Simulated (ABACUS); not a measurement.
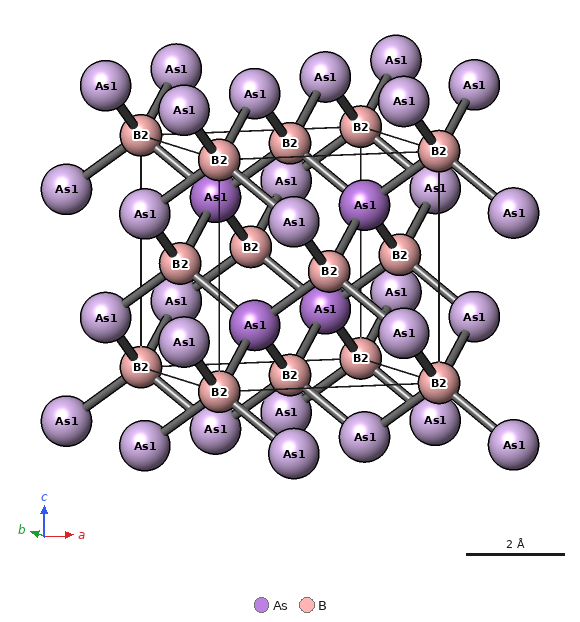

The structure (ball-and-stick view of the cell 4 times as large as that of the calculation, set on its symmetry axes, seen slightly off an axis; neighbours outside the cell are drawn fainter; atoms are numbered from 1 in the order of the input). Near neighbours in the crystal (not all of them lie inside the picture): As has 4 B at 2.07 Å; B has 4 As at 2.07 Å.

## Band-structure run, with input and output: BAs

The run: band-structure run of BAs (F-43m, 2 atoms in the cell). Method and program: Kohn-Sham DFT of a periodic cell, PBE, unnamed-code NC PBE, no spin polarisation (ABACUS 3.10.1).

The structure derives from an entry of the Crystallography Open Database. It belongs to a series of runs on one base structure; here: bands on the converged density.

The input:
```
INPUT_PARAMETERS
suffix              BAs
calculation         nscf
basis_type          lcao
pseudo_dir          ./
orbital_dir         ./
symmetry            -1
dft_functional      pbe
ecutwfc             100.0
pseudo_rcut         10
nspin               1
nbands              19
ks_solver           genelpa
smearing_method     fd
smearing_sigma      0.00367493
scf_thr             1e-07
scf_nmax            100
mixing_type         broyden
mixing_beta         0.7
init_chg            file
out_band            1
```

File STRU:
```
ATOMIC_SPECIES
As 74.9216 As.upf
B 10.8100 B.upf

NUMERICAL_ORBITAL
As_confined-atom_7au_2s2p2d.orb
B_confined-atom_7au_2s2p1d.orb

LATTICE_CONSTANT
6.3832096775

LATTICE_VECTORS
0.0000000000 0.7071067812 0.7071067812
0.7071067812 0.0000000000 0.7071067812
0.7071067812 0.7071067812 0.0000000000

ATOMIC_POSITIONS
Cartesian

As
0.0
1
1.0606601718 1.0606601718 1.0606601718 1 1 1

B
0.0
1
0.0000000000 0.0000000000 0.0000000000 1 1 1
```

File KPT:
```
K_POINTS
12
Line
0.00000000 0.00000000 0.00000000 10 // G
0.50000000 0.00000000 0.50000000 10 // X
0.50000000 0.25000000 0.75000000 10 // W
0.37500000 0.37500000 0.75000000 10 // K
0.00000000 0.00000000 0.00000000 10 // G
0.50000000 0.50000000 0.50000000 10 // L
0.62500000 0.25000000 0.62500000 10 // U
0.50000000 0.25000000 0.75000000 10 // W
0.50000000 0.50000000 0.50000000 10 // L
0.37500000 0.37500000 0.75000000 1 // K
0.62500000 0.25000000 0.62500000 10 // U
0.50000000 0.00000000 0.50000000 1 // X
```

Launch command:
```bash
OMP_NUM_THREADS=1 mpirun -np 4 abacus > log
```

The program's output:
```
ABACUS v3.10.1

               Atomic-orbital Based Ab-initio Computation at UStc

 ------------------------------------------------------------------------------------

 READING GENERAL INFORMATION
                           global_out_dir = OUT.BAs/
                           global_in_card = INPUT
                               pseudo_dir = ./
                              orbital_dir = ./
                                    DSIZE = 4
                                    GSIZE = 1

 READING UNITCELL INFORMATION
                                    ntype = 2
                  lattice constant (Bohr) = 6.38321
              lattice constant (Angstrom) = 3.37785

 READING ATOM TYPE 1
                               atom label = As
                      L=0, number of zeta = 2
                      L=1, number of zeta = 2
                      L=2, number of zeta = 2
             number of atom for this type = 1

 READING ATOM TYPE 2
                               atom label = B
                      L=0, number of zeta = 2
                      L=1, number of zeta = 2
                      L=2, number of zeta = 1
             number of atom for this type = 1

                        TOTAL ATOM NUMBER = 2
CARTESIAN COORDINATES ( UNIT =       6.383209677500 Bohr ).
    atom                   x                   y                   z     mag                  vx                  vy                  vz
tauc_As1            1.0606601718        1.0606601718        1.0606601718  0.0000        0.0000000000        0.0000000000        0.0000000000
tauc_B1            0.0000000000        0.0000000000        0.0000000000  0.0000        0.0000000000        0.0000000000        0.0000000000

                          Volume (Bohr^3) = 183.909
                             Volume (A^3) = 27.2524

 Lattice vectors: (Cartesian coordinate: in unit of a_0)
                   +0           +0.707107           +0.707107
            +0.707107                  +0           +0.707107
            +0.707107           +0.707107                  +0
 Reciprocal vectors: (Cartesian coordinate: in unit of 2 pi/a_0)
            -0.707107           +0.707107           +0.707107
            +0.707107           -0.707107           +0.707107
            +0.707107           +0.707107           -0.707107
 The esolver type has been set to : ksdft_lcao

                PAO radial cut off (Bohr) = 10

 Read in pseudopotential file is As.upf
                     pseudopotential type = NC
          exchange-correlation functional = PBE
                 nonlocal core correction = 1
                        valence electrons = 15
                                     lmax = 2
                           number of zeta = 3
                     number of projectors = 6
                           L of projector = 0
                           L of projector = 0
                           L of projector = 1
                           L of projector = 1
                           L of projector = 2
                           L of projector = 2
                PAO radial cut off (Bohr) = 10

 Read in pseudopotential file is B.upf
                     pseudopotential type = NC
          exchange-correlation functional = PBE
                 nonlocal core correction = 1
                        valence electrons = 3
                                     lmax = 1
                           number of zeta = 2
                     number of projectors = 4
                           L of projector = 0
                           L of projector = 0
                           L of projector = 1
                           L of projector = 1
     initial pseudo atomic orbital number = 13

 SETUP THE ELECTRONS NUMBER
            electron number of element As = 15
      total electron number of element As = 15
             electron number of element B = 3
       total electron number of element B = 3
            AUTOSET number of electrons:  = 18
                           occupied bands = 9
                                   NLOCAL = 31
                                   NBANDS = 19
                                   NBANDS = 19
                                   NLOCAL = 31

%%%%%%%%%%%%%%%%%%%%%%%%%%%%%%%%%%%%%%%%%%%%%%%%%%%%%%%%%%%%%%%%%%%%%%%%%%%%%%%%%%%%%%%%%%%%%%%%%%%%%%%%%%
 Warning: the number of valence electrons in pseudopotential > 5 for As: [Ar] 3d10 4s2 4p3
 Pseudopotentials with additional electrons can yield (more) accurate outcomes, but may be less efficient.
 If you're confident that your chosen pseudopotential is appropriate, you can safely ignore this warning.
%%%%%%%%%%%%%%%%%%%%%%%%%%%%%%%%%%%%%%%%%%%%%%%%%%%%%%%%%%%%%%%%%%%%%%%%%%%%%%%%%%%%%%%%%%%%%%%%%%%%%%%%%%

 SETUP THE PLANE WAVE BASIS
 energy cutoff for charge/potential (unit:Ry) = 400
            fft grid for charge/potential = [ 45, 45, 45 ]
                        fft grid division = [ 3, 3, 3 ]
        big fft grid for charge/potential = [ 15, 15, 15 ]
                                     nbxx = 900
                                     nrxx = 24300

 SETUP PLANE WAVES FOR CHARGE/POTENTIAL
                    number of plane waves = 24933
                         number of sticks = 1135

 PARALLEL PW FOR CHARGE/POTENTIAL
     PROC   COLUMNS(POT)             PW
        1            284           6234
        2            283           6233
        3            283           6233
        4            285           6233
 --------------- sum -------------------
        4           1135          24933
                            number of |g| = 275
                                  max |g| = 412
                                  min |g| = 4

----------- Double Check Mixing Parameters Begin ------------
mixing_type: broyden
mixing_beta: 0.7
mixing_gg0: 1
mixing_gg0_min: 0.1
mixing_ndim: 8
----------- Double Check Mixing Parameters End ------------

 SETUP K-POINTS
                                    nspin = 1
                                   nkstot = 102
K-POINTS DIRECT COORDINATES
 KPOINTS    DIRECT_X    DIRECT_Y    DIRECT_Z  WEIGHT
       1  0.00000000  0.00000000  0.00000000  1.0000
       2  0.05000000  0.00000000  0.05000000  1.0000
       3  0.10000000  0.00000000  0.10000000  1.0000
       4  0.15000000  0.00000000  0.15000000  1.0000
       5  0.20000000  0.00000000  0.20000000  1.0000
       6  0.25000000  0.00000000  0.25000000  1.0000
       7  0.30000000  0.00000000  0.30000000  1.0000
       8  0.35000000  0.00000000  0.35000000  1.0000
       9  0.40000000  0.00000000  0.40000000  1.0000
      10  0.45000000  0.00000000  0.45000000  1.0000
      11  0.50000000  0.00000000  0.50000000  1.0000
      12  0.50000000  0.02500000  0.52500000  1.0000
      13  0.50000000  0.05000000  0.55000000  1.0000
      14  0.50000000  0.07500000  0.57500000  1.0000
      15  0.50000000  0.10000000  0.60000000  1.0000
      16  0.50000000  0.12500000  0.62500000  1.0000
      17  0.50000000  0.15000000  0.65000000  1.0000
      18  0.50000000  0.17500000  0.67500000  1.0000
      19  0.50000000  0.20000000  0.70000000  1.0000
      20  0.50000000  0.22500000  0.72500000  1.0000
      21  0.50000000  0.25000000  0.75000000  1.0000
      22  0.48750000  0.26250000  0.75000000  1.0000
      23  0.47500000  0.27500000  0.75000000  1.0000
      24  0.46250000  0.28750000  0.75000000  1.0000
      25  0.45000000  0.30000000  0.75000000  1.0000
      26  0.43750000  0.31250000  0.75000000  1.0000
      27  0.42500000  0.32500000  0.75000000  1.0000
      28  0.41250000  0.33750000  0.75000000  1.0000
      29  0.40000000  0.35000000  0.75000000  1.0000
      30  0.38750000  0.36250000  0.75000000  1.0000
[... 72 further k points ...]

           k-point number in this process = 102
       minimum distributed K point number = 102

[... K-POINTS CARTESIAN COORDINATES: 102 rows ...]

[... K-POINTS DIRECT COORDINATES: 102 rows ...]

 SETUP PLANE WAVES FOR WAVE FUNCTIONS
     energy cutoff for wavefunc (unit:Ry) = 100
              fft grid for wave functions = [ 45, 45, 45 ]
                    number of plane waves = 3839
                         number of sticks = 313

 PARALLEL PW FOR WAVE FUNCTIONS
     PROC   COLUMNS(POT)             PW
        1             78            959
        2             78            959
        3             79            963
        4             78            958
 --------------- sum -------------------
        4            313           3839

 SET NONLOCAL PSEUDOPOTENTIAL PROJECTORS
 SET NONLOCAL PSEUDOPOTENTIAL PROJECTORS
 max number of nonlocal projetors among all species is 6

 -------------------------------------------
 NONSELF-CONSISTENT
 -------------------------------------------

 SETUP SEARCHING RADIUS FOR PROGRAM TO SEARCH ADJACENT ATOMS
                  longest orb rcut (Bohr) = 7
   longest nonlocal projector rcut (Bohr) = 1.82
                     search radius (Bohr) = 17.6
              searching radius is (Bohr)) = 17.6
         searching radius unit is (Bohr)) = 6.38
                         PeriodicBoundary = 1
                        Radius(unit:lat0) = 2.76
                                   glayer = [ 5, 5, 5 ]
                             glayer_minus = [ 4, 4, 4 ]

Find the coordinate range of the input atom(unit:lat0).
                                  min_tau = [ -5.66, -5.66, -5.66 ]
                                  max_tau = [ 6.72, 6.72, 6.72 ]
                                BoxNumber = [ 9, 9, 9 ]

 SETUP EXTENDED REAL SPACE GRID FOR GRID INTEGRATION
                          real space grid = [ 45, 45, 45 ]
                 big cell numbers in grid = [ 15, 15, 15 ]
             meshcell numbers in big cell = [ 3, 3, 3 ]
                        extended fft grid = [ 21, 21, 21 ]
                dimension of extened grid = [ 58, 58, 58 ]
                            UnitCellTotal = 125
              Atom number in sub-FFT-grid = 2
    Local orbitals number in sub-FFT-grid = 31
                                ParaV.nnr = 18838
                                 init_chg = file
 try to read charge from file
 Read in the charge density: OUT.BAs//BAs-CHARGE-DENSITY.restart

 LCAO ALGORITHM --------------- ION=   1  ELEC=   1--------------------------------
[... levels at 102 k points of this process ...]

 Density error is 0.00000000000
----------------------------------------------------------
     Energy           Rydberg                 eV
----------------------------------------------------------
 E_KohnSham     -218.0993488597      -2967.3938745819
 E_KS(sigma->0) -218.0993488459      -2967.3938743937
 E_Harris       -218.0993488597      -2967.3938745819
 E_band         -15.3087600119       -208.2863654764
 E_one_elec     -102.0592032200      -1388.5866971320
 E_Hartree      60.9044765549        828.6479148546
 E_xc           -50.1024994179       -681.6794761258
 E_Ewald        -126.8421227490      -1725.7756158024
 E_entropy(-TS) -0.0000000277        -0.0000003764
 E_descf        0.0000000000         0.0000000000
 E_exx          0.0000000000         0.0000000000
 E_Fermi        0.8808749086         11.9849179823
----------------------------------------------------------

 charge density convergence is achieved
 final etot is -2967.3938746 eV
 EFERMI = 11.984917982 eV

 STATE ENERGY(eV) AND OCCUPATIONS    NSPIN == 1
 1/102 kpoint (Cartesian) = 0.0000 0.0000 0.0000 (778 pws)
       1       -24.6219      0.0196078
       2       -24.6219      0.0196078
       3       -24.6219      0.0196078
       4       -24.5945      0.0196078
       5       -24.5945      0.0196078
       6       -4.01042      0.0196078
       7        11.3291      0.0196078
       8        11.3291      0.0196078
       9        11.3291      0.0196078
      10        14.6456    1.51925e-25
      11        14.6456    1.51925e-25
      12        14.6456    1.51925e-25
      13        16.4186    6.04999e-41
      14        22.0213        0.00000
      15        24.5431        0.00000
      16        24.5431        0.00000
      17        27.0575        0.00000
      18        27.0575        0.00000
      19        27.0575        0.00000

 2/102 kpoint (Cartesian) = 0.0000 0.070711 0.0000 (779 pws)
       1       -24.6220      0.0196078
       2       -24.6215      0.0196078
       3       -24.6215      0.0196078
       4       -24.5947      0.0196078
       5       -24.5944      0.0196078
       6       -3.95903      0.0196078
       7        11.0556      0.0196078
       8        11.0742      0.0196078
       9        11.0742      0.0196078
      10        14.4946    3.11549e-24
      11        14.9632    2.64860e-28
      12        14.9632    2.64860e-28
      13        16.6796    3.27249e-43
      14        22.2345        0.00000
      15        23.7275        0.00000
      16        24.6068        0.00000
      17        27.2388        0.00000
      18        27.2388        0.00000
      19        28.0041        0.00000

 3/102 kpoint (Cartesian) = 0.0000 0.14142 0.0000 (773 pws)
       1       -24.6223      0.0196078
       2       -24.6204      0.0196078
       3       -24.6204      0.0196078
       4       -24.5950      0.0196078
       5       -24.5939      0.0196078
       6       -3.80354      0.0196078
       7        10.3508      0.0196078
       8        10.5005      0.0196078
       9        10.5005      0.0196078
      10        14.1643    2.30449e-21
      11        15.7229    6.67565e-35
      12        15.7229    6.67565e-35
      13        17.1998    9.91982e-48
      14        22.4779        0.00000
      15        22.8336        0.00000
      16        24.7978        0.00000
      17        27.7766        0.00000
      18        27.7766        0.00000
      19        29.7878        0.00000

 4/102 kpoint (Cartesian) = 0.0000 0.21213 0.0000 (786 pws)
       1       -24.6228      0.0196078
       2       -24.6186      0.0196078
       3       -24.6186      0.0196078
       4       -24.5956      0.0196078
       5       -24.5933      0.0196078
       6       -3.54195      0.0196078
       7        9.40823      0.0196078
       8        9.84320      0.0196078
       9        9.84320      0.0196078
      10        13.7801    5.01005e-18
      11        16.6842    2.98505e-43
      12        16.6842    2.98505e-43
      13        17.5099    2.01123e-50
      14        21.6092    4.97234e-86
      15        23.7001        0.00000
      16        25.1156        0.00000
      17        28.6410        0.00000
      18        28.6410        0.00000
      19        31.9076        0.00000

 5/102 kpoint (Cartesian) = 0.0000 0.28284 0.0000 (780 pws)
       1       -24.6234      0.0196078
       2       -24.6164      0.0196078
       3       -24.6164      0.0196078
       4       -24.5964      0.0196078
       5       -24.5924      0.0196078
       6       -3.17470      0.0196078
       7        8.35282      0.0196078
       8        9.20746      0.0196078
       9        9.20746      0.0196078
      10        13.4011    9.81172e-15
      11        17.1643    2.01751e-47
      12        17.7340    2.27320e-52
      13        17.7340    2.27320e-52
      14        21.5042    4.06465e-85
      15        24.7355        0.00000
      16        25.5602        0.00000
      17        29.7693        0.00000
      18        29.7693        0.00000
      19        33.8625        0.00000

 6/102 kpoint (Cartesian) = 0.0000 0.35355 0.0000 (785 pws)
       1       -24.6242      0.0196078
       2       -24.6140      0.0196078
       3       -24.6140      0.0196078
       4       -24.5973      0.0196078
       5       -24.5915      0.0196078
       6       -2.70597      0.0196078
       7        7.24908      0.0196078
       8        8.63657      0.0196078
       9        8.63657      0.0196078
      10        13.0651    8.13515e-12
      11        16.2749    1.07167e-39
      12        18.8185    8.64913e-62
      13        18.8185    8.64913e-62
      14        22.0289        0.00000
      15        25.8756        0.00000
      16        26.1319        0.00000
      17        31.0812        0.00000
      18        31.0812        0.00000
      19        35.3427        0.00000

[... levels at 96 further k points ...]

 --------------------------------------------
 !FINAL_ETOT_IS -2967.393874581912 eV
 --------------------------------------------

 Output bands in file: OUT.BAs/BANDS_1.dat
```

Standard output:
```
ABACUS v3.10.1

               Atomic-orbital Based Ab-initio Computation at UStc

%%%%%%%%%%%%%%%%%%%%%%%%%%%%%%%%%%%%%%%%%%%%%%%%%%%%%%%%%%%%%%%%%%%%%%%%%%%%%%%%%%%%%%%%%%%%%%%%%%%%%%%%%
 Warning: the number of valence electrons in pseudopotential > 5 for As: [Ar] 3d10 4s2 4p3
 Pseudopotentials with additional electrons can yield (more) accurate outcomes, but may be less efficient.
 If you're confident that your chosen pseudopotential is appropriate, you can safely ignore this warning.
%%%%%%%%%%%%%%%%%%%%%%%%%%%%%%%%%%%%%%%%%%%%%%%%%%%%%%%%%%%%%%%%%%%%%%%%%%%%%%%%%%%%%%%%%%%%%%%%%%%%%%%%%

 UNIFORM GRID DIM        : 45 * 45 * 45
 UNIFORM GRID DIM(BIG)   : 15 * 15 * 15
 ---------------------------------------------------------
 ---------------------------------------------------------
 SPIN    KPOINTS         PROCESSORS  THREADS     NBASE
 1       102             4           4           31
 ---------------------------------------------------------
 Use Systematically Improvable Atomic bases
 ---------------------------------------------------------
 ELEMENT ORBITALS        NBASE       NATOM       XC
 As      2s2p2d-7au      18          1
 B       2s2p1d-7au      13          1
 ---------------------------------------------------------
 Initial plane wave basis and FFT box
 ---------------------------------------------------------
 -------------------------------------------
 NONSELF-CONSISTENT :
 -------------------------------------------
 START CHARGE      : file
 ITER       ETOT/eV          EDIFF/eV         DRHO     TIME/s
 GE1     -2.96739387e+03   0.00000000e+00   0.0000e+00   0.29
```

Summary:

```tsv
quantity	value
outcome	converged
space group (tolerance 0.01 Å)	F-43m (216)
electrons treated	18
Fermi energy of the self-consistent step	11.949 eV
gap on the band path	1.24 eV
hardware	4 threads of Intel Xeon (Sapphire Rapids), 16 GiB of memory available, shared host
wall time	0.67 s (CPU time 2.4 s)
peak memory	0.4 GiB
```

Points of doubt noted for this run: home made orbitals.
